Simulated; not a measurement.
# Cost against accuracy in the optics of MnS2 (model structure), part 2 of 2

Aim: to see which settings the spectrum of MnS2 (model structure) depends on, and what each costs. The structure is a model built here, which may or may not match a known phase.

DFT, PBE+U, plane-wave PAW, default files, scalar-relativistic, independent-particle optical response without local fields.

So far. Step 5 (Settings drawn wide): The static polarisability stays at 12.6 Å, the least direct gap stays at 0.607 eV and the onset stays at 0.607 eV, at about the same cost. Step 7 (Biaxial strain, x -4.0 %, y -4.0 %): The static polarisability goes from 12.6 to 9.75 Å, the least direct gap goes from 0.607 to 0.849 eV and the onset goes from 0.607 to 0.849 eV, at about the same cost.

## 8. Sum at the mesh points, 15×15×1

How good is the plain sum over mesh points?

The input, input.yaml:

```yaml
crystal:
  lattice:
    - [3.4971771198, 2.8e-09, 0.0]
    - [1.7485885575, 3.0286442287, 0.0]
    - [0.0, 0.0, 17.61]
  atoms:
    - { symbol: Mn, position: [0.6666666667, 0.6666666667, 0.5], spin: 4.0 }
    - { symbol: S, position: [0.0, 0.0, 0.5742464833] }
    - { symbol: S, position: [0.3333333333, 0.3333333333, 0.4257535167] }
magnetization:
  spin_polarized: true
kpoints:
  mp_grid: { grid: [9, 9, 1] }
scf:
  occupations: { method: gaussian, width: 0.02 }
hamiltonian:
  xc: pbe
  pseudopotentials: { kind: paw }
  hubbard: [{ species: Mn, l: d, u_eff: 3.9 }]
output:
  optics:
    e_range: [0, 10]
    de: 0.05
    sigma: 0.1
    nscf_kmesh: { grid: [15, 15, 1] }
    kdotp_interpolation: "off"
    bands: { spectra_wanted_up_to: 10 }
```

Launch:

```
$ dft run input.yaml --threads 4 --pin off --max-ram 8192MiB --backend cpu --events-out ev --progress --plain --runs-dir out
```

Numbers of over 12 decimals in the logs are rounded to 6 here.

The log of the run:

```text
[...]
Crystal: 3 atoms, lattice volume = 186.520 Å³
Basis set: ecut = 420 eV, 3629 PW (Γ)
Bands: 20, of which v1, the nominal top of the filled ones, is band 14 counted from 1 (13 counted from 0)
[...]
k-points: 12 of 81
[...]
SCF 1 converged in 24 iterations: F = -5702.442854 eV  dr2 = 1.24e-12
[...]
SCF converged after 24 iterations
Magnetization: 3.0000 μB (15.0000 up, 12.0000 down)
[...]
Free energy (F): -5702.442854 eV
[...]
Fermi energy:    -1.761885 eV
[...]
(head of the table of spectra)
# eps_inf(xx yy zz) = 10.563384 10.563384 3.798533
# eps_inf_bands = all
# eps_inf_summed_bands(xx yy zz) = 10.532803 10.532803 3.765810
# eps_inf_completed(xx yy zz) = 10.563384 10.563384 3.798533
# k_sum = mesh_points (output.optics.kdotp_interpolation: off)
# eps_inf_relative_error = 0.0729
# f_sum_n_eff(xx yy zz) = 15.016123 15.016123 14.845560 of n_electrons = 27.000000
# f_sum_n_eff_momentum_only(xx yy zz) = 15.303360 15.303360 15.277765
# n_bands = 37
# n_bands_set_by = photon_energy
# valid_up_to_ev = 15.274834
# evaluated_top_ev = 99.200000
# all_electron_strengths = true
# band_completion = completed
# lanczos_steps = 8
# wanted_up_to_ev = 10.000000
```

Wall time 7 s (4 threads of Intel Xeon 6975P-C (Granite Rapids), shared host); peak memory 0.84 GiB.

This step gave:

| Item | Value |
| --- | --- |
| absolute magnetization | 4.773 μB |
| site moments | 3.608, -0.3223, -0.3223 μB |
| static polarisability along x | 13.40 Å |
| least direct gap on the mesh | 0.6073 eV |
| bands summed | 37 |
| spectra valid up to | 15.27 eV |
| electrons in the f-sum | 15.02 |

The sum runs over mesh points 0.14 Å⁻¹ apart with no interpolation, so peaks are partly noise of the mesh and static values carry its error.

The absorbance of the free sheet has structure finer than the step of the table below, so its rows give means over 0.5 eV, whole bins alone (the curve runs from 0 to 10 eV). Peaks (eV: height): base run 1.05: 10.1, 2.60: 7.74, 3.75: 11.8, 5.40: 8.01, 7.10: 9.04, 9.65: 12.5; sum at the mesh points, 15×15×1 1.10: 11.3, 1.45: 9.46, 3.75: 11.6, 7.45: 10.2, 8.85: 11.6, 9.25: 12.4, 9.75: 13.2.

The runs together. Table of absorbance of the free sheet by photon energy; means over each step:

```csv
photon energy (eV),base run (%),"sum at the mesh points, 15×15×1 (%)"
0.5,1.85,2.41
1.0,8.85,8.68
1.5,6.34,5.92
2.0,5.33,5.20
2.5,7.09,7.37
3.0,5.59,5.72
3.5,6.37,6.38
4.0,9.52,9.42
4.5,7.09,7.14
5.0,5.85,5.82
5.5,6.74,6.71
6.0,4.24,4.29
6.5,2.88,2.85
7.0,6.61,6.40
7.5,6.89,7.33
8.0,7.71,7.66
8.5,9.40,9.18
9.0,10.7,10.8
9.5,11.7,11.4
```

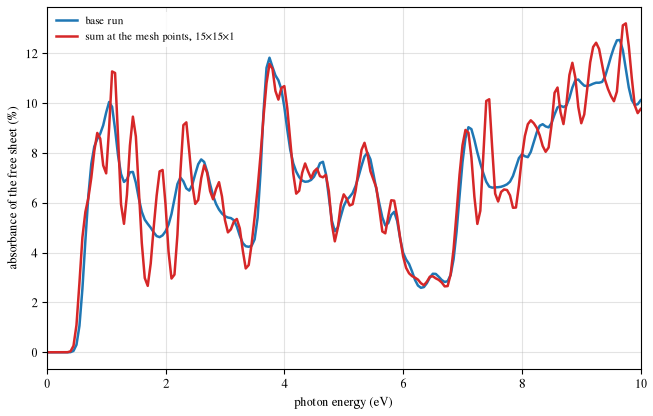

Absorbance of the free sheet, plotted against photon energy.

The static polarisability goes from 12.6 to 13.4 Å and the least direct gap stays at 0.607 eV, in 47 % of the base run's time.

## 9. Cost and result

Missteps, static runs and runs along another axis are left out of this table.

Times are for 4 threads of Intel Xeon 6975P-C (Granite Rapids), shared host. The series side by side:

| no. | run | static polarisability along x (Å) | least direct gap on the mesh (eV) | time | memory (GiB) |
| --- | --- | --- | --- | --- | --- |
| 1 | spectrum | 12.65 | 0.6073 | 15 s | 1.2 |
| 2 | functional PBEsol | 13.12 | 0.5905 | 16 s | 1.1 |
| 3 | settings drawn wide | 12.65 | 0.6073 | 15 s | 1.2 |
| 4 | biaxial strain, x -4.0 %, y -4.0 % | 9.747 | 0.8486 | 15 s | 1.2 |
| 5 | sum at the mesh points, 15×15×1 (k not converged) | 13.40 | 0.6073 | 7 s | 0.84 |

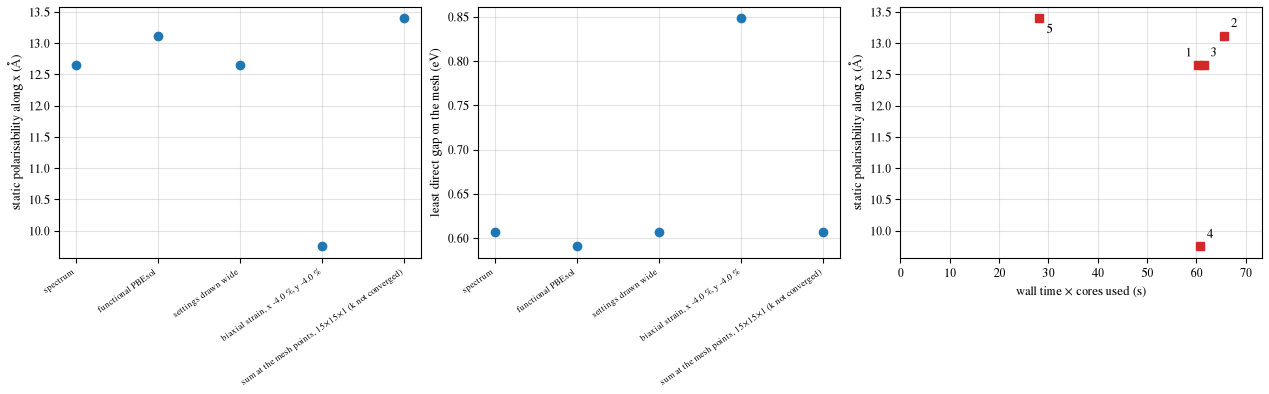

The series as plots; the last panel sets the first result against cost, with the runs numbered as in the table.

## 10. Outcome

```yaml
static_polarisability_along_x: 12.6 Å
onset_0p5_absorbance_or_the_direct_gap_if_higher: 0.607 eV
strongest_absorbance_peak: 9.63 eV
peak_absorbance: 12.6 %
```

**Reading.** The static polarisability, missteps apart, moves most in “biaxial strain, x -4.0 %, y -4.0 %” (-23 %), “sum at the mesh points, 15×15×1” (+6 %) and “functional PBEsol” (+4 %). It changes by under 1 % in “settings drawn wide”. Lines 0.1 eV wide carry a tail of absorption under the direct gap, past the threshold already at 0.51 eV. Across the runs of step 9 the static polarisability along x runs from 9.75 Å (biaxial strain, x -4.0 %, y -4.0 %) to 13.4 Å (sum at the mesh points, 15×15×1 (k not converged)), while the wall time spans a factor of 2.3. Excitons and phonon-assisted transitions are missing, and so are local fields. In the base run ε includes the program's bounded estimate of what the bands above those summed add. The magnetic state comes from one start and need not be the lowest. In the base run the cell is 17.6 Å high, and the in-plane polarisability is (ε − 1) times that height over 4π; a run in another cell uses its own height.

[Logs are printed without paths, hosts, clocks, repeated set-up lines and the standing remarks that a program may print on its own settings, such as how far it seeks lower states.]

[Hosts, paths, dates, database ids (printed as entryN), source tags and the programs' standing remarks are cut or masked in the printed files.]
